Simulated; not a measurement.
# Mg_Si (site 1) in CaMg3Si4O12 (C2), charge 0

One charge state (0) of a antisite in CaMg3Si4O12 (C2), run in a cell of 80 host atoms with 1 Si taken out and 1 Mg put in.

Program: an electronic-structure code. Level of theory: plane-wave PAW DFT, PBEsol; relaxation and single points of a defect supercell. Results are calculated unless marked as measured.

### Step 1. Set-up

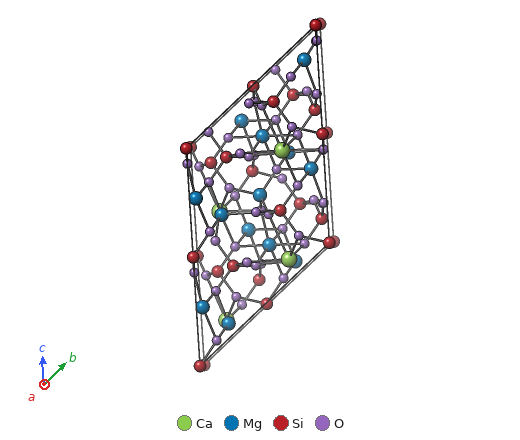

The cell as given, slightly off an axis (calcium green, magnesium blue, silicon red, oxygen purple). Bonds to atoms that aren't drawn are left out. Some periodic images of atoms are drawn too.

The cell holds 80 atoms: 4 Ca, 13 Mg, 15 Si and 48 O. Its edges and angles: a = 10.321 Å, b = 9.607 Å, c = 13.176 Å, α = 51.0°, β = 61.9°, γ = 82.7°. It derives from CaMg3Si4O12 (space group C2). Nearest the centre at fractional (0.603, 0.408, 0.302): Mg27 at 0.00 Å, O59 at 1.60 Å, O43 at 1.62 Å, O75 at 1.66 Å, O71 at 1.68 Å, Ca1 at 3.01 Å, Si23 at 3.08 Å, Si22 at 3.12 Å.

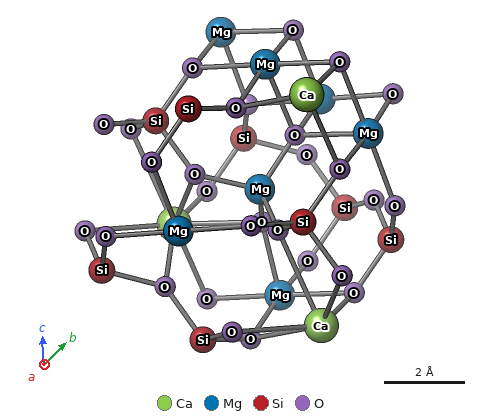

The atoms within 5 Å of the centre.

Screening for the image-charge correction: ε∞ = principal values (2.94, 2.96, 3.04), ε0 = principal values (7.02, 8.02, 8.51), from a response run on this crystal (DFPT, PBEsol) at that run's own cell.

The cell's shortest repeat is 9.6 Å.

The total moment is held at 2 μB.

### Step 2. Geometry, PBEsol

Each atom starts 0.05 Å or so off its site in a random direction. Forces are taken at one point at (¼, ¼, ¼). The moment is locked at 2 μB to get this spin state; other moments, where tried, are runs of their own.

A first try with fixed occupations did not converge (181 cycles in all, 5 min). This run has a Fermi–Dirac width of 0.01 eV.

File q0_M2.relax_smeared/input.yaml:

```yaml
crystal:
  lattice:
    - [-1.56522574, 8.88673613, 5.01060885]
    - [8.16220748, 0.0, 5.06687067]
    - [9.72743322, 8.88673613, 0.05626182]
  atoms:
    - { symbol: Ca, position: [0.40057932, 0.09942068, 0.40057932] }
    - { symbol: Ca, position: [0.40057932, 0.09942068, 0.90057932] }
    - { symbol: Ca, position: [0.90057932, 0.59942068, 0.40057932] }
    - { symbol: Ca, position: [0.90057932, 0.59942068, 0.90057932] }
    - { symbol: Mg, position: [0.20434025, 0.29565975, 0.20434025] }
    - { symbol: Mg, position: [0.20434025, 0.29565975, 0.70434025] }
    - { symbol: Mg, position: [0.70434025, 0.79565975, 0.20434025] }
    - { symbol: Mg, position: [0.70434025, 0.79565975, 0.70434025] }
    - { symbol: Mg, position: [0.04814516, 0.95185484, 0.04814516] }
    - { symbol: Mg, position: [0.04814516, 0.95185484, 0.54814516] }
    - { symbol: Mg, position: [0.54814516, 0.45185484, 0.04814516] }
    - { symbol: Mg, position: [0.54814516, 0.45185484, 0.54814516] }
    - { symbol: Mg, position: [0.37229638, 0.62770362, 0.37229638] }
    - { symbol: Mg, position: [0.37229638, 0.62770362, 0.87229638] }
    - { symbol: Mg, position: [0.87229638, 0.12770362, 0.37229638] }
    - { symbol: Mg, position: [0.87229638, 0.12770362, 0.87229638] }
    - { symbol: Si, position: [0.14703778, 0.34875196, 0.44414835] }
    - { symbol: Si, position: [0.14703778, 0.34875196, 0.94414835] }
    - { symbol: Si, position: [0.64703778, 0.84875196, 0.44414835] }
    - { symbol: Si, position: [0.64703778, 0.84875196, 0.94414835] }
    - { symbol: Si, position: [0.44414835, 0.06006191, 0.14703778] }
    - { symbol: Si, position: [0.44414835, 0.06006191, 0.64703778] }
    - { symbol: Si, position: [0.94414835, 0.56006191, 0.14703778] }
    - { symbol: Si, position: [0.94414835, 0.56006191, 0.64703778] }
    - { symbol: Si, position: [0.10340743, 0.90791398, 0.30247224] }
    - { symbol: Si, position: [0.10340743, 0.90791398, 0.80247224] }
    - { symbol: Si, position: [0.60340743, 0.40791398, 0.30247224] }
    - { symbol: Si, position: [0.60340743, 0.40791398, 0.80247224] }
    - { symbol: Si, position: [0.30247224, 0.68620635, 0.10340743] }
    - { symbol: Si, position: [0.30247224, 0.68620635, 0.60340743] }
    - { symbol: Si, position: [0.80247224, 0.18620635, 0.10340743] }
    - { symbol: Si, position: [0.80247224, 0.18620635, 0.60340743] }
    - { symbol: O, position: [0.18391684, 0.2127018, 0.4063647] }
    - { symbol: O, position: [0.18391684, 0.2127018, 0.9063647] }
    - { symbol: O, position: [0.68391684, 0.7127018, 0.4063647] }
    - { symbol: O, position: [0.68391684, 0.7127018, 0.9063647] }
    - { symbol: O, position: [0.4063647, 0.19701666, 0.18391684] }
    - { symbol: O, position: [0.4063647, 0.19701666, 0.68391684] }
    - { symbol: O, position: [0.9063647, 0.69701666, 0.18391684] }
    - { symbol: O, position: [0.9063647, 0.69701666, 0.68391684] }
    - { symbol: O, position: [0.06554872, 0.04019463, 0.3446763] }
    - { symbol: O, position: [0.06554872, 0.04019463, 0.8446763] }
    - { symbol: O, position: [0.56554872, 0.54019463, 0.3446763] }
    - { symbol: O, position: [0.56554872, 0.54019463, 0.8446763] }
    - { symbol: O, position: [0.3446763, 0.54958035, 0.06554872] }
    - { symbol: O, position: [0.3446763, 0.54958035, 0.56554872] }
    - { symbol: O, position: [0.8446763, 0.04958035, 0.06554872] }
    - { symbol: O, position: [0.8446763, 0.04958035, 0.56554872] }
    - { symbol: O, position: [0.23958827, 0.37304052, 0.00408905] }
    - { symbol: O, position: [0.23958827, 0.37304052, 0.50408905] }
    - { symbol: O, position: [0.73958827, 0.87304052, 0.00408905] }
    - { symbol: O, position: [0.73958827, 0.87304052, 0.50408905] }
    - { symbol: O, position: [0.00408905, 0.38328216, 0.23958827] }
    - { symbol: O, position: [0.00408905, 0.38328216, 0.73958827] }
    - { symbol: O, position: [0.50408905, 0.88328216, 0.23958827] }
    - { symbol: O, position: [0.50408905, 0.88328216, 0.73958827] }
    - { symbol: O, position: [0.01344268, 0.90595329, 0.23249688] }
    - { symbol: O, position: [0.01344268, 0.90595329, 0.73249688] }
    - { symbol: O, position: [0.51344268, 0.40595329, 0.23249688] }
    - { symbol: O, position: [0.51344268, 0.40595329, 0.73249688] }
    - { symbol: O, position: [0.23249688, 0.84810715, 0.01344268] }
    - { symbol: O, position: [0.23249688, 0.84810715, 0.51344268] }
    - { symbol: O, position: [0.73249688, 0.34810715, 0.01344268] }
    - { symbol: O, position: [0.73249688, 0.34810715, 0.51344268] }
    - { symbol: O, position: [0.45978569, 0.79368823, 0.05974129] }
    - { symbol: O, position: [0.45978569, 0.79368823, 0.55974129] }
    - { symbol: O, position: [0.95978569, 0.29368823, 0.05974129] }
    - { symbol: O, position: [0.95978569, 0.29368823, 0.55974129] }
    - { symbol: O, position: [0.05974129, 0.68678478, 0.45978569] }
    - { symbol: O, position: [0.05974129, 0.68678478, 0.95978569] }
    - { symbol: O, position: [0.55974129, 0.18678478, 0.45978569] }
    - { symbol: O, position: [0.55974129, 0.18678478, 0.95978569] }
    - { symbol: O, position: [0.28693546, 0.96796815, 0.1809872] }
    - { symbol: O, position: [0.28693546, 0.96796815, 0.6809872] }
    - { symbol: O, position: [0.78693546, 0.46796815, 0.1809872] }
    - { symbol: O, position: [0.78693546, 0.46796815, 0.6809872] }
    - { symbol: O, position: [0.1809872, 0.56410919, 0.28693546] }
    - { symbol: O, position: [0.1809872, 0.56410919, 0.78693546] }
    - { symbol: O, position: [0.6809872, 0.06410919, 0.28693546] }
    - { symbol: O, position: [0.6809872, 0.06410919, 0.78693546] }
  supercell: [1, 1, 1]
  defects: [{ substitution: { at: 26, symbol: Mg } }]
basis:
  ecutwfc: 420
  xc_grid: 2
hamiltonian:
  xc: pbesol
kpoints:
  mp_grid: { grid: [1, 1, 1], shift: [0.25, 0.25, 0.25] }
magnetization:
  spin_polarized: true
  initial_magnetization: 2
  spin_locking: { lock_magnetization: hard }
scf:
  occupations: { method: fermi_dirac, width: 0.01 }
  max_iter: 100
output:
  forces: true
  charged_corrections:
    epsilon: [[2.95, 0.0, 0.03], [0.0, 2.96, 0.0], [0.03, 0.0, 3.03]]
    static_epsilon: [[8.32, 0.0, -0.49], [0.0, 8.02, 0.0], [-0.49, 0.0, 7.21]]
relax:
  f_tol: 0.02
  max_steps: 80
  random_displacement: { amplitude: 0.05, seed: 2411 }
checkpoint:
  write: "../q0_M2.relax_smeared.run"
  compress: false
  write_wavefunctions: true
  write_every: 100000
```

Run with:

```console
$ dft run input.yaml --threads 4 --pin off --max-ram 7536MiB --backend cpu --events-out ev --progress --plain --runs-dir out
```

Numbers of over 12 decimals in the logs are rounded to 6 here.

The log of the run:

```text
[... repeated set-up lines and file paths are left out, and long positions are rounded to six places ...]
Engine: dft, aarch64-unknown-linux-gnu
Pseudopotentials: kind: paw
Pseudopotential: Ca, paw, valence charge 10, recommended cutoff 420 eV (normal), Ca.paw
Pseudopotential: Mg, paw, valence charge 10, recommended cutoff 420 eV (normal), Mg.paw
Pseudopotential: Si, paw, valence charge 4, recommended cutoff 420 eV (normal), Si.paw
Pseudopotential: O, paw, valence charge 6, recommended cutoff 420 eV (normal), O.paw
Functional definition: PBEsol
  exchange = pbesol_x
  correlation = pbesol_c
Crystal: 80 atoms, lattice volume = 867.851 Å³
Basis set: ecut = 420 eV, 16945 PW (Γ), exchange–correlation on 144×144×180 points (8 copies of the dense FFT grid, shifted against one another)
Bands: 340, of which v1, the nominal top of the filled ones, is band 259 counted from 1 (258 counted from 0)
Symmetry: 1 space group operations
k-points: 1
Non-local potential: Ca, projectors of the file, l = 0: 3, l = 1: 2, l = 2: 2
Non-local potential: Mg, projectors of the file, l = 0: 3, l = 1: 2, l = 2: 1
Non-local potential: Si, projectors of the file, l = 0: 2, l = 1: 2, l = 2: 2
Non-local potential: O, projectors of the file, l = 0: 2, l = 1: 2, l = 2: 1
PAW form: soft (Blöchl's): semilocal exchange-correlation on the pseudo side does not see the compensation charge
PAW frozen core: Ca, regenerated for the run's functional, and the local potential with it (the file was generated under x = pbe(κ = 0.804, μ = 0.219515), c = pbe(β = 0.066725))
PAW frozen core: Mg, regenerated for the run's functional, and the local potential with it (the file was generated under x = pbe(κ = 0.804, μ = 0.219515), c = pbe(β = 0.066725))
PAW frozen core: Si, regenerated for the run's functional, and the local potential with it (the file was generated under x = pbe(κ = 0.804, μ = 0.219515), c = pbe(β = 0.066725))
PAW frozen core: O, regenerated for the run's functional, and the local potential with it (the file was generated under x = pbe(κ = 0.804, μ = 0.219515), c = pbe(β = 0.066725))
PAW one-centre angular grid: Ca, 110 points (default); XC on 64 Gauss nodes
PAW one-centre angular grid: Mg, 110 points (default); XC on 64 Gauss nodes
PAW one-centre angular grid: Si, 110 points (default); XC on 64 Gauss nodes
PAW one-centre angular grid: O, 110 points (default); XC on 64 Gauss nodes
Initial density: superposition of atomic densities (chi_scale 0.1, normalization cell, long waves kept (reshape's long-wave potential 0.25 eV rms))
Starting moments: Σ|m| = 2 μB on 80 of 80 sites
Initial wavefunctions: pseudopotential atomic-orbital guess
Functional: x = pbesol(κ = 0.804, μ = 0.123457), c = pbesol(β = 0.046)
SCF iter   1: F=—  HF=-68412.566610 eV  |F-HF|=—  |Δ(HF+E_count)|=         —  Δρ=5.04e-2 (↑4.69e-2 ↓5.04e-2)  dr2=1.30e2  dr2_m=4.30e-1  M=2.000 μB ∫|m|=2.052 μB  β_m=0.30  ethr=3.10e-3  ⟨swp⟩=8.0  Hψ=3230  notcnv=0  defer=108
preconditioner: auto → Resta (q_TF=auto, 2.503 Å⁻¹)  ε∞=3.5  [insulator: Δε(μ)=0.026 eV  Ē_g=15.995 eV  σ=0.010 eV  W_gap=0.57  n_scr=224 (ndim 8)  ℏωp=25.4 eV  f_vac=0.000  D(μ)=34.01/eV (n_scr^D=284)  ε∞_Penn≈3.5]
spin=Collinear: Resta preconditioning applied to the charge; magnetization (m = ρ↑ − ρ↓) channel mixes plain (no charge-response kernel on spin).
SCF iter   2: F=—  HF=-68387.867466 eV  |F-HF|=—  |Δ(HF+E_count)|=    2.47e1  Δρ=3.37e-2 (↑2.95e-2 ↓3.37e-2)  dr2=4.68e1  dr2_m=5.10e-1  M=2.000 μB ∫|m|=2.104 μB  β_m=0.47  ethr=3.10e-3  ⟨swp⟩=3.0  Hψ=1218  notcnv=0  defer=146
SCF iter   3: F=—  HF=-68376.723748 eV  |F-HF|=—  |Δ(HF+E_count)|=    1.11e1  Δρ=2.97e-2 (↑1.61e-2 ↓2.97e-2)  dr2=2.28e1  dr2_m=7.50e-1  M=2.000 μB ∫|m|=2.236 μB  β_m=0.43  ethr=3.10e-3  ⟨swp⟩=4.0  Hψ=1275  notcnv=0  defer=142
SCF iter   4: F=—  HF=-68374.580723 eV  |F-HF|=—  |Δ(HF+E_count)|=    2.14e0  Δρ=2.72e-2 (↑7.42e-3 ↓2.72e-2)  dr2=1.17e1  dr2_m=1.35e0  M=2.000 μB ∫|m|=2.244 μB  β_m=0.44  ethr=3.10e-3  ⟨swp⟩=2.5  Hψ=1081  notcnv=0  defer=152
SCF iter   5: F=—  HF=-68374.503054 eV  |F-HF|=—  |Δ(HF+E_count)|=   7.77e-2  Δρ=2.59e-2 (↑6.91e-3 ↓2.59e-2)  dr2=1.05e1  dr2_m=1.07e0  M=2.000 μB ∫|m|=2.262 μB  β_m=0.38  ethr=2.25e-3  ⟨swp⟩=2.0  Hψ=846  notcnv=0  defer=152
SCF iter   6: F=—  HF=-68373.717416 eV  |F-HF|=—  |Δ(HF+E_count)|=   7.86e-1  Δρ=1.44e-2 (↑5.46e-3 ↓1.44e-2)  dr2=3.61e0  dr2_m=3.07e-1  M=2.000 μB ∫|m|=2.143 μB  β_m=0.39  ethr=2.02e-3  ⟨swp⟩=2.0  Hψ=786  notcnv=0  defer=152
SCF iter   7: F=—  HF=-68373.691932 eV  |F-HF|=—  |Δ(HF+E_count)|=   2.55e-2  Δρ=1.58e-2 (↑2.89e-3 ↓1.58e-2)  dr2=3.03e0  dr2_m=4.76e-1  M=2.000 μB ∫|m|=2.178 μB  β_m=0.32  ethr=6.97e-4  ⟨swp⟩=3.0  Hψ=830  notcnv=0  defer=152
SCF iter   8: F=—  HF=-68373.594270 eV  |F-HF|=—  |Δ(HF+E_count)|=   9.77e-2  Δρ=1.05e-2 (↑1.96e-3 ↓1.05e-2)  dr2=1.52e0  dr2_m=2.20e-1  M=2.000 μB ∫|m|=2.150 μB  β_m=0.36  ethr=5.84e-4  ⟨swp⟩=2.0  Hψ=797  notcnv=0  defer=152
SCF iter   9: F=—  HF=-68373.584651 eV  |F-HF|=—  |Δ(HF+E_count)|=   9.62e-3  Δρ=9.92e-3 (↑1.29e-3 ↓9.92e-3)  dr2=9.14e-1  dr2_m=1.93e-1  M=2.000 μB ∫|m|=2.165 μB  β_m=0.31  ethr=2.93e-4  ⟨swp⟩=2.0  Hψ=664  notcnv=0  defer=152
[...]
relax step   6: F+E_penalty+E_count = -68378.98484635 eV  Δ(F+E_penalty+E_count) = -8.345e-2 eV  max|allowed force component| = 1.141e-1 eV/Å  Δτ_max = 0.0952 Å  (21 SCF iters, accepted)
relax step   7: F+E_penalty+E_count = -68378.99352674 eV  Δ(F+E_penalty+E_count) = -8.680e-3 eV  max|allowed force component| = 9.600e-2 eV/Å  Δτ_max = 0.0218 Å  (14 SCF iters, dr2 threshold 8.14e-7 eV, accepted)
relax step   8: F+E_penalty+E_count = -68378.92897173 eV  Δ(F+E_penalty+E_count) = +6.456e-2 eV  max|allowed force component| = 3.148e-1 eV/Å  Δτ_max = 0.1500 Å  (16 SCF iters, dr2 threshold 7.79e-7 eV, rejected (line search))
relax step   9: F+E_penalty+E_count = -68379.00760914 eV  Δ(F+E_penalty+E_count) = -1.408e-2 eV  max|allowed force component| = 4.926e-2 eV/Å  Δτ_max = 0.0539 Å  (19 SCF iters, accepted)
relax step  10: F+E_penalty+E_count = -68379.00910692 eV  Δ(F+E_penalty+E_count) = -1.498e-3 eV  max|allowed force component| = 3.173e-2 eV/Å  Δτ_max = 0.0166 Å  (13 SCF iters, dr2 threshold 6.39e-7 eV, accepted)
relax step  11: F+E_penalty+E_count = -68379.00361830 eV  Δ(F+E_penalty+E_count) = +5.489e-3 eV  max|allowed force component| = 7.880e-2 eV/Å  Δτ_max = 0.0873 Å  (17 SCF iters, rejected (line search))
relax step  12: F+E_penalty+E_count = -68379.01155392 eV  Δ(F+E_penalty+E_count) = -2.447e-3 eV  max|allowed force component| = 2.492e-2 eV/Å  Δτ_max = 0.0395 Å  (18 SCF iters, accepted)
relax step  13: F+E_penalty+E_count = -68379.01157503 eV  Δ(F+E_penalty+E_count) = -2.111e-5 eV  max|allowed force component| = 4.317e-2 eV/Å  Δτ_max = 0.0042 Å  (14 SCF iters, accepted)
relax step  14: F+E_penalty+E_count = -68379.01131774 eV  Δ(F+E_penalty+E_count) = +2.573e-4 eV  max|allowed force component| = 2.223e-2 eV/Å  Δτ_max = 0.0190 Å  (13 SCF iters, dr2 threshold 1.15e-6 eV, rejected (line search))
[...]
relax step  15: F+E_penalty+E_count = -68379.01191378 eV  Δ(F+E_penalty+E_count) = -3.387e-4 eV  max|allowed force component| = 9.594e-3 eV/Å  Δτ_max = 0.0083 Å  (14 SCF iters, accepted)
NSCF: frozen V_eff on 1 k-points
the band table was solved once a step of the walk had ended and its energy, with any forces and stress, was formed, with the checks that follow a solve (2707 applications of the Hamiltonian). They found nothing against the state; [...]
SCF converged after 14 iterations
Stability checked in part: among states of this total moment the steps that led to this state did not find it unstable. No probe was made; neither looks for a lower state of another moment (fixed_total_moment; see scf.lower_state_search)
Magnetization: 2.0000 μB (260.0000 up, 258.0000 down)
Absolute magnetization: 2.1429 μB (∫|ρ↑−ρ↓|, with the PAW one-centre terms)
Spin contamination: 0.0044 ħ² per cell (⟨S²⟩ above its minimum at these occupations)
Per-site moments (μB) at R_I (Å): [(-0.00078506, 0.926468), (0.00027631, 0.919143), (0.000138064, 0.924836), [... 77 left out ...]
Free energy (F): -68379.011914 eV
Harris-Foulkes:  -68379.011914 eV  (|F-HF|=3.54e-9)
Internal energy: -68378.999581 eV  (E = F + TS)
E sigma→0 (E₀):  -68379.005747 eV
Entropy (-TS):   -0.012333 eV (-0.154 meV/atom)
Fermi energy:    5.691358 (↑ 8.236257, ↓ 5.691357) eV
--- Per-component energies (eV) ---
  E_band       = -5111.900824
  E_kinetic    = 11320.434724
  E_local      = -41303.255172  (includes V_loc(G=0)·N_el)
  E_nonlocal   = 4188.976616
  E_hartree    = 14749.316974
  E_xc         = -5292.428645
  E_vxc        = -6433.677751  (∫ρ·V_xc dr)
  E_paw        = -21825.742741  (= ΣΔE_a)
  E_vpaw       = -2383.134615  (= ΣTr[D̂ρ^β])
  E_aug_tail   = 0.120816  (compensation charges beyond the density's cutoff)
  E_ewald      = -30219.829769
  E_core_change = 3.407616  (= ΣΔE_core)
  E_smearing   = -0.012333  (= −TS)
  E_closure    = -0.000000  (closes the sum)
  Σ components = -68379.011914   (vs F -68379.011914, Δ=0.00e0)
--- Forces (eV/Å), atoms counted from 1 ---
  atom   1  Ca    -0.00098808     0.00020012    -0.00246719
  atom   2  Ca    -0.00338214     0.00630617    -0.00959375
  [... 4 atoms left out ...]
  atom   7  Mg     0.00009624    -0.00131306     0.00034978
  [... 5 atoms left out ...]
  atom  13  Mg     0.00044755    -0.00057033    -0.00159024
  [... 8 atoms left out ...]
  atom  22  Si    -0.00294627    -0.00061316     0.00368713
  atom  23  Si     0.00321308     0.00194518     0.00062977
  [... 3 atoms left out ...]
  atom  27  Mg    -0.00162637    -0.00134875     0.00430934
  [... 15 atoms left out ...]
  atom  43  O      0.00158428     0.00203169     0.00122638
  [... 15 atoms left out ...]
  atom  59  O     -0.00001344    -0.00187766    -0.00409000
  [... 11 atoms left out ...]
  atom  71  O      0.00037778     0.00027388    -0.00265282
  [... 3 atoms left out ...]
  atom  75  O      0.00370139     0.00459323    -0.00263207
  [... 5 atoms left out ...]
  max |Σ_I F_I| component: 3.61e-5 eV/Å
--- Band table (eV) ---
  k-point 0 ↑: bands = ["-66.9802", "-66.9425", "-66.7958", "-66.5735", [... 332 left out ...] "16.9570", "16.9756", "17.0244", "17.1248"]
  k-point 0 ↓: bands = ["-66.9802", "-66.9427", "-66.7959", "-66.5739", [... 332 left out ...] "16.9672", "16.9901", "17.0394", "17.1334"]
--- Relaxed structure (15 steps of the walk, 11 accepted, 0 SCFs on fresh bases) ---
  F+E_penalty+E_count = -68379.01191378 eV   max|allowed force component| = 9.594e-3 eV/Å
  atoms:
    - { symbol: Ca, position: [0.401435, 0.094034, 0.401583] }
    - { symbol: Ca, position: [0.405158, 0.101758, 0.891858] }
    [... 4 atoms left out ...]
    - { symbol: Mg, position: [0.704871, 0.803012, 0.198317] }
    [... 5 atoms left out ...]
    - { symbol: Mg, position: [0.377224, 0.638362, 0.367712] }
    [... 8 atoms left out ...]
    - { symbol: Si, position: [0.459995, 0.058609, 0.639500] }
    - { symbol: Si, position: [0.967067, 0.576879, 0.124530] }
    [... 3 atoms left out ...]
    - { symbol: Mg, position: [0.631437, 0.410765, 0.297225] }
    [... 15 atoms left out ...]
    - { symbol: O, position: [0.564664, 0.561112, 0.345316] }
    [... 15 atoms left out ...]
    - { symbol: O, position: [0.515972, 0.397186, 0.222653] }
    [... 11 atoms left out ...]
    - { symbol: O, position: [0.596584, 0.155793, 0.467136] }
    [... 3 atoms left out ...]
    - { symbol: O, position: [0.828430, 0.520400, 0.121457] }
    [... 5 atoms left out ...]
```

The job ended after 10 min (4 threads of Arm Neoverse V2, shared host; peak memory 3.4 GiB; 41 min of CPU time).

(Continued in part 2 of 2.)

[Logs are printed without paths, hosts, clocks, repeated set-up lines and the standing remarks that a program may print on its own settings, such as how far it seeks lower states.]

[Hosts, paths, dates, database ids (printed as entryN), source tags and the programs' standing remarks are cut or masked in the printed files.]

[A defect's name tells the site on which it was built; relaxed atoms can leave that site.]

[For some hosts the program warned that the k-mesh of the response run may be too coarse for force constants and the static dielectric constant; such warnings are not shown here.]
